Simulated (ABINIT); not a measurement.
**Completion of the band sum in GW: SiC (P6_3mc)**

Aim: few bands, with and without a completion of the sum over empty states, for SiC (P6_3mc).

Calculated with ABINIT 10.8.3; PBE and many-body steps on it, plane waves.

## Step 1: The starting structure

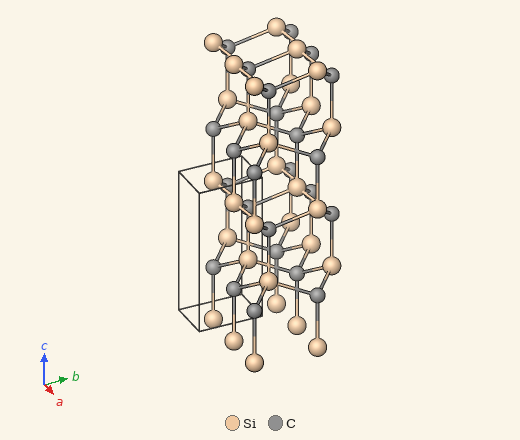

Start, viewed slightly off an axis; silicon light orange, carbon grey. 3×2×2 cells are drawn. Some periodic images of atoms are drawn too.

The cell and positions are those that the Materials Project relaxed with its own functionals (PBE, PBE+U or r2SCAN), kept fixed.

## Step 2: Empty states on the mesh, 6×6×4 mesh, 188 bands

This step: ABINIT 10.8.3; DFT, PBE, plane waves, norm-conserving pseudopotentials.

The sums over transitions need many empty states on a uniform mesh; this step solves for them.

run.abi reads:

```
acell 3*1.0 Angstrom
rprim 
  3.073513928196 0.000000000001 0.000000000000
  -1.536756964099 2.661741140703 0.000000000000
  0.000000000000 0.000000000000 5.045247710000
ntypat 2
znucl 14 6
natom 4
typat 1 1 2 2
xred 
  0.333333333333 0.666666666667 0.499602400000
  0.666666666667 0.333333333333 0.999602400000
  0.333333333333 0.666666666667 0.875397600000
  0.666666666667 0.333333333333 0.375397600000
pp_dirpath "pseudos"
pseudos "Si.upf, C.upf"
ecut 37
ngkpt 6 6 4
nshiftk 1
shiftk 0 0 0
kptopt 1
chksymbreak 0
irdden 1
istwfk *1
nband 188
prtvol 0
optdriver 6
gwr_task "HDIAGO"
paral_kgb 0
occopt 1
indata_prefix "in"
outdata_prefix "out"
tmpdata_prefix "tmp"
```

Started as:

```console
OMP_NUM_THREADS=1 mpirun -n 8 abinit run.abi > log
```

Output:

```text
.Version 10.8.3 of ABINIT. v10.8.2 released Aug 2026.

 Symmetries : space group P6_3 m c (#186); Bravais hP (primitive hexag.)
[... echo of the input left out ...]
== DATASET  1 ==================================================================
-   mpi_nproc: 8, omp_nthreads: 1 (-1 if OMP is not activated)

--- !DatasetInfo
iteration_state: {dtset: 1, }
dimensions: {natom: 4, nkpt: 21, mband: 188, nsppol: 1, nspinor: 1, nspden: 1, mpw: 3015, }
cutoff_energies: {ecut:  37.0, pawecutdg:  -1.0, }
[...]
Indirect band gap semiconductor
 Fundamental gap:     2.275 (eV)
   VBM:     7.012 (eV) at k: [ 0.0000E+00,  0.0000E+00,  0.0000E+00]
   CBM:     9.287 (eV) at k: [ 3.3333E-01,  3.3333E-01,  0.0000E+00]
 Direct gap:         3.985 (eV) at k: [ 5.0000E-01,  0.0000E+00,  0.0000E+00]

== END DATASET(S) ==============================================================
================================================================================

 -outvars: echo values of variables after computation  --------
           etotal      0.0000000000E+00
            nband         188
             nkpt          21
          spgroup         186
 [... the other variables as echoed above ...]

 Calculation completed.
```

Wall time 99 s (8 MPI ranks of Arm Neoverse N1, shared host); peak memory 4.3 GiB.

Numbers from this step:

| Property | Result |
| --- | --- |
| gap | 2.275 eV |
| k of the valence top | 0, 0, 0 |
| k of the conduction bottom | 0.3333, 0.3333, 0 |
| least direct gap | 3.985 eV |
| k points computed | 21 |
| lowest point of the top converged band, above the valence top | 131.3251 eV |

On this mesh the gap is 2.275 eV.

The density comes from a self-consistent run that is not shown.

## Step 3: Screening, 6×6×4 mesh, 180 bands, screening to 228.6 eV

The RPA dielectric matrix is built and inverted for each q.

This step: RPA screening on PBE, plane waves, norm-conserving pseudopotentials.

Edit run.abi of step 2 so:

```diff
@@ -22,10 +22,11 @@
 chksymbreak 0
-irdden 1
 istwfk *1
-nband 188
-prtvol 0
-optdriver 6
-gwr_task "HDIAGO"
-paral_kgb 0
 occopt 1
+irdwfk 1
+optdriver 3
+nband 180
+ecuteps 8.4
+inclvkb 2
+awtr 1
+symchi 1
 indata_prefix "in"
```

Output:

```text
.Version 10.8.3 of ABINIT. v10.8.2 released Aug 2026.

 Symmetries : space group P6_3 m c (#186); Bravais hP (primitive hexag.)
[... echo of the input left out ...]
== DATASET  1 ==================================================================
-   mpi_nproc: 8, omp_nthreads: 1 (-1 if OMP is not activated)

--- !DatasetInfo
iteration_state: {dtset: 1, }
dimensions: {natom: 4, nkpt: 21, mband: 180, nsppol: 1, nspinor: 1, nspden: 1, mpw: 3015, }
cutoff_energies: {ecut:  37.0, pawecutdg:  -1.0, }
electrons: {nelect:   1.60000000E+01, charge:   0.00000000E+00, occopt:   1.00000000E+00, tsmear:   1.00000000E-02, }

 SCREENING: Calculation of the susceptibility and dielectric matrices

 Based on a program developped by R.W. Godby, V. Olevano, G. Onida, and L. Reining.
 Incorporated in ABINIT by V. Olevano, G.-M. Rignanese, and M. Torrent.
.Using double precision arithmetic ; gwpc =  8

[... cell and pseudopotentials left out ...]
--------------------------------------------------------------------------------

 ==== K-mesh for the wavefunctions ====
 Number of points in the irreducible wedge :    21
[... list of points left out ...]
 Together with 12 symmetry operations and time-reversal symmetry
 yields   144 points in the full Brillouin Zone.

 ==== Q-mesh for the screening function ====
 Number of points in the irreducible wedge :    21
[... list of points left out ...]
 Together with 12 symmetry operations and time-reversal symmetry
 yields   144 points in the full Brillouin Zone.

 setmesh: FFT mesh size selected  =    24x   24x   40
          total number of points  =        23040

 vcoul_init : cutoff-mode = AUXILIARY_FUNCTION
 q-points for optical limit:   1
     1)      0.000010    0.000020    0.000030

- screening: taking advantage of time-reversal symmetry
- Maximum band index for partially occupied states nbvw = 8
- Remaining bands to be divided among processors   nbcw = 172
- Number of bands treated by each node ~21

 Number of electrons calculated from density =   16.0000; Expected =   16.0000
 average of density, n =  0.057443
 r_s =    1.6078
 omega_plasma =   23.1193 [eV]

 calculating chi0 at frequencies [eV] :
  1    0.000000E+00    0.000000E+00
  2    0.000000E+00    2.311935E+01

--------------------------------------------------------------------------------
  q-point number  1        q = ( 0.000000, 0.000000, 0.000000) [r.l.u.]
--------------------------------------------------------------------------------
[... chi0 elements left out ...]
 For q-point:  0.000010 0.000020 0.000030
  dielectric constant =   6.8547
  dielectric constant without local fields =   7.5085

  Average fulfillment of the sum rule on Im[epsilon] for q-point    1 :     91.91  [%]
[... wings left out ...]
  q-point number  2        q = ( 0.166667, 0.000000, 0.000000) [r.l.u.]
--------------------------------------------------------------------------------
[... chi0 elements left out ...]
  Average fulfillment of the sum rule on Im[epsilon] for q-point    2 :     95.04  [%]

 [... 19 further q-points ...]
```

Wall time 5 min (8 MPI ranks); peak memory 2.8 GiB.

Numbers from this step:

| Quantity | Value |
| --- | --- |
| ε∞ with local fields, on this mesh, along the program's q direction | 6.855 |
| the same without local fields | 7.508 |
| plasma frequency | 23.12 eV |
| plane waves in the screening matrix | 313 |

Local fields lower ε∞ by 9 %.

## Step 4: 180 bands

The self-energy is evaluated for the states that the input lists, and the levels follow from it, in one-shot runs by the linearised quasiparticle equation.

This step: G0W0 on PBE, plane waves, norm-conserving pseudopotentials.

Edit run.abi of step 3 so:

```diff
@@ -25,8 +25,19 @@
 irdwfk 1
-optdriver 3
+optdriver 4
 nband 180
+gwcalctyp 0
+ecutsigx 37
+symsigma 1
+nkptgw 3
+kptgw 
+  0.0000000000 0.0000000000 0.0000000000
+  0.3333333333 0.3333333333 0.0000000000
+  0.5000000000 0.0000000000 0.0000000000
+bdgw 
+  7 10
+  6 10
+  7 10
 ecuteps 8.4
-inclvkb 2
-awtr 1
-symchi 1
+irdscr 1
+ppmodel 1
 indata_prefix "in"
```

Output:

```text
.Version 10.8.3 of ABINIT. v10.8.2 released Aug 2026.

 Symmetries : space group P6_3 m c (#186); Bravais hP (primitive hexag.)
[... echo of the input left out ...]
== DATASET  1 ==================================================================
-   mpi_nproc: 8, omp_nthreads: 1 (-1 if OMP is not activated)

--- !DatasetInfo
iteration_state: {dtset: 1, }
dimensions: {natom: 4, nkpt: 21, mband: 180, nsppol: 1, nspinor: 1, nspden: 1, mpw: 3015, }
cutoff_energies: {ecut:  37.0, pawecutdg:  -1.0, }
electrons: {nelect:   1.60000000E+01, charge:   0.00000000E+00, occopt:   1.00000000E+00, tsmear:   1.00000000E-02, }

 SIGMA: Calculation of the GW corrections

 Based on a program developped by R.W. Godby, V. Olevano, G. Onida, and L. Reining.
 Incorporated in ABINIT by V. Olevano, G.-M. Rignanese, and M. Torrent.
.Using double precision arithmetic ; gwpc =  8

[... cell and pseudopotentials left out ...]
--------------------------------------------------------------------------------

 ==== K-mesh for the wavefunctions ====
 Number of points in the irreducible wedge :    21
[... list of points left out ...]
 Together with 12 symmetry operations and time-reversal symmetry
 yields   144 points in the full Brillouin Zone.

 ==== Q-mesh for screening function ====
 Number of points in the irreducible wedge :    21
[... list of points left out ...]
 Together with 12 symmetry operations and time-reversal symmetry
 yields   144 points in the full Brillouin Zone.

 vcoul_init : cutoff-mode = AUXILIARY_FUNCTION
 q-points for optical limit:   1
     1)      0.000010    0.000020    0.000030
 setmesh: FFT mesh size selected  =    27x   27x   54
          total number of points  =        39366

 Number of electrons calculated from density =   16.0000; Expected =   16.0000
 average of density, n =  0.057443
 r_s =    1.6078
 omega_plasma =   23.1193 [eV]

 === KS Band Gaps ===
  >>>> For spin  1
   Minimum direct gap =   3.9851 [eV], located at k-point      :   0.5000  0.0000  0.0000
   Fundamental gap    =   2.2753 [eV], Top of valence bands at :   0.0000  0.0000  0.0000
                                       Bottom of conduction at :   0.3333  0.3333  0.0000
 SIGMA fundamental parameters:
 PLASMON POLE MODEL  1
 number of plane-waves for SigmaX                 2973
 number of plane-waves for SigmaC and W            313
 number of plane-waves for wavefunctions          2973
 number of bands                                   180
 number of independent spin polarizations            1
 number of spinorial components                      1
 number of k-points in IBZ                          21
 number of q-points in IBZ                          21
 number of symmetry operations                      12
 number of k-points in BZ                          144
 number of q-points in BZ                          144
 number of frequencies for dSigma/dE                 9
 frequency step for dSigma/dE [eV]                0.25
 number of omega for Sigma on real axis              0
 max omega for Sigma on real axis  [eV]           0.00
 zcut for avoiding poles [eV]                     0.10

 EPSILON^-1 parameters (SCR file):
 dimension of the eps^-1 matrix on file            313
 dimension of the eps^-1 matrix used               313
 number of plane-waves for wavefunctions          2973
 number of bands                                   180
 number of q-points in IBZ                          21
 number of frequencies                               2
 number of real frequencies                          1
 number of imag frequencies                          1

 matrix elements of self-energy operator (all in [eV])

 Perturbative Calculation

--- !SelfEnergy_ee
iteration_state: {dtset: 1, }
kpoint     : [   0.000,    0.000,    0.000, ]
spin       : 1
KS_gap     :    4.820
QP_gap     :    5.706
Delta_QP_KS:    0.886
data: !SigmaeeData |
     Band     E0 <VxcDFT>   SigX SigC(E0)      Z dSigC/dE  Sig(E)    E-E0       E
        7   7.012 -15.027 -17.600   1.905   0.792  -0.262 -15.556  -0.529   6.483
        8   7.012 -15.027 -17.600   1.905   0.792  -0.262 -15.556  -0.529   6.483
        9  11.832 -12.163  -6.994  -4.727   0.806  -0.240 -11.806   0.357  12.189
       10  13.231 -12.779  -7.194  -5.174   0.793  -0.261 -12.453   0.326  13.557

--- !SelfEnergy_ee
iteration_state: {dtset: 1, }
kpoint     : [   0.333,    0.333,    0.000, ]
spin       : 1
KS_gap     :    6.117
QP_gap     :    7.179
Delta_QP_KS:    1.062
data: !SigmaeeData |
     Band     E0 <VxcDFT>   SigX SigC(E0)      Z dSigC/dE  Sig(E)    E-E0       E
        6   2.959 -13.062 -17.039   2.850   0.781  -0.281 -13.942  -0.880   2.078
        7   2.959 -13.062 -17.039   2.850   0.781  -0.281 -13.942  -0.880   2.078
[...]
--- !SelfEnergy_ee
iteration_state: {dtset: 1, }
kpoint     : [   0.500,    0.000,    0.000, ]
spin       : 1
KS_gap     :    3.985
QP_gap     :    4.901
Delta_QP_KS:    0.916
data: !SigmaeeData |
     Band     E0 <VxcDFT>   SigX SigC(E0)      Z dSigC/dE  Sig(E)    E-E0       E
[...]
8   5.813 -14.520 -17.600   2.215   0.789  -0.267 -15.202  -0.683   5.130
        9   9.798 -10.579  -6.048  -4.246   0.821  -0.218 -10.345   0.234  10.032
       10  11.240 -11.760  -6.959  -4.342   0.809  -0.236 -11.389   0.371  11.611

== END DATASET(S) ==============================================================
================================================================================

 -outvars: echo values of variables after computation  --------
           etotal      0.0000000000E+00
            nband         180
             nkpt          21
          spgroup         186
 [... the other variables as echoed above ...]

 Calculation completed.
```

Elapsed: 76 s, on 8 MPI ranks; peak memory 3.1 GiB.

This step gave:

```
G0W0 gap on the points computed              : 2.981 eV
starting gap on the mesh                     : 2.275 eV
k of the valence top                         : 0, 0, 0
k of the conduction bottom                   : 0.3333, 0.3333, 0
Z at the valence top                         : 0.792
Z at the conduction bottom                   : 0.824
least direct G0W0 gap on the computed points : 4.902 eV
```

The gap on the mesh goes from 2.28 eV to 2.98 eV, a correction of +0.71 eV.

## Step 5: Screening, 6×6×4 mesh, 23 bands, screening to 228.6 eV

This step: RPA screening on PBE, plane waves, norm-conserving pseudopotentials.

Edit run.abi of step 4 so:

```diff
@@ -25,19 +25,8 @@
 irdwfk 1
-optdriver 4
-nband 180
-gwcalctyp 0
-ecutsigx 37
-symsigma 1
-nkptgw 3
-kptgw 
-  0.0000000000 0.0000000000 0.0000000000
-  0.3333333333 0.3333333333 0.0000000000
-  0.5000000000 0.0000000000 0.0000000000
-bdgw 
-  7 10
-  6 10
-  7 10
+optdriver 3
+nband 23
 ecuteps 8.4
-irdscr 1
-ppmodel 1
+inclvkb 2
+awtr 1
+symchi 1
 indata_prefix "in"
```

Output:

```text
.Version 10.8.3 of ABINIT. v10.8.2 released Aug 2026.

 Symmetries : space group P6_3 m c (#186); Bravais hP (primitive hexag.)
[... echo of the input left out ...]
== DATASET  1 ==================================================================
-   mpi_nproc: 8, omp_nthreads: 1 (-1 if OMP is not activated)

--- !DatasetInfo
iteration_state: {dtset: 1, }
dimensions: {natom: 4, nkpt: 21, mband: 23, nsppol: 1, nspinor: 1, nspden: 1, mpw: 3015, }
cutoff_energies: {ecut:  37.0, pawecutdg:  -1.0, }
electrons: {nelect:   1.60000000E+01, charge:   0.00000000E+00, occopt:   1.00000000E+00, tsmear:   1.00000000E-02, }

 SCREENING: Calculation of the susceptibility and dielectric matrices

 Based on a program developped by R.W. Godby, V. Olevano, G. Onida, and L. Reining.
 Incorporated in ABINIT by V. Olevano, G.-M. Rignanese, and M. Torrent.
.Using double precision arithmetic ; gwpc =  8

[... cell and pseudopotentials left out ...]
--------------------------------------------------------------------------------

 ==== K-mesh for the wavefunctions ====
 Number of points in the irreducible wedge :    21
[... list of points left out ...]
 Together with 12 symmetry operations and time-reversal symmetry
 yields   144 points in the full Brillouin Zone.

 ==== Q-mesh for the screening function ====
 Number of points in the irreducible wedge :    21
[... list of points left out ...]
 Together with 12 symmetry operations and time-reversal symmetry
 yields   144 points in the full Brillouin Zone.

 setmesh: FFT mesh size selected  =    24x   24x   40
          total number of points  =        23040

 vcoul_init : cutoff-mode = AUXILIARY_FUNCTION
 q-points for optical limit:   1
     1)      0.000010    0.000020    0.000030

- screening: taking advantage of time-reversal symmetry
- Maximum band index for partially occupied states nbvw = 8
- Remaining bands to be divided among processors   nbcw = 15
- Number of bands treated by each node ~1

 Number of electrons calculated from density =   16.0000; Expected =   16.0000
 average of density, n =  0.057443
 r_s =    1.6078
 omega_plasma =   23.1193 [eV]

 calculating chi0 at frequencies [eV] :
  1    0.000000E+00    0.000000E+00
  2    0.000000E+00    2.311935E+01

--------------------------------------------------------------------------------
  q-point number  1        q = ( 0.000000, 0.000000, 0.000000) [r.l.u.]
--------------------------------------------------------------------------------
[... chi0 elements left out ...]
 For q-point:  0.000010 0.000020 0.000030
  dielectric constant =   6.8164
  dielectric constant without local fields =   7.4584

  Average fulfillment of the sum rule on Im[epsilon] for q-point    1 :     37.43  [%]
[... wings left out ...]
  q-point number  2        q = ( 0.166667, 0.000000, 0.000000) [r.l.u.]
--------------------------------------------------------------------------------
[... chi0 elements left out ...]
  Average fulfillment of the sum rule on Im[epsilon] for q-point    2 :     67.85  [%]

 [... 19 further q-points ...]
```

Elapsed: 30 s, on 8 MPI ranks; peak memory 1.4 GiB; 4 min of CPU time.

Numbers from this step:

```
ε∞ with local fields, on this mesh, along the program's q direction : 6.816
the same without local fields                                       : 7.458
plasma frequency                                                    : 23.12 eV
plane waves in the screening matrix                                 : 313
```

[end of part 1 of 2]

[Paths, hosts, dates, memory and timing lines, banners, echoed tables and standing remarks are left out of the program output.]

[Logs are printed without paths, hosts, clocks, repeated set-up lines and the standing remarks that a program may print on its own settings, such as how far it seeks lower states.]

[Runs of the session that timed out or met a known fault of the program may be left out.]

[Hosts, paths, dates, database ids (printed as entryN), source tags and the programs' standing remarks are cut or masked in the printed files.]

[G0W0 gaps are taken among the corrected bands and points alone; a level outside them can change the order at an edge.]

[Where the unnamed code stands beside ABINIT at settings called matched, ABINIT's density can come from a denser mesh and the files from another edition; pairs whose starting gaps differed by over 0.03 eV were left out, so agreement reads better than it is.]
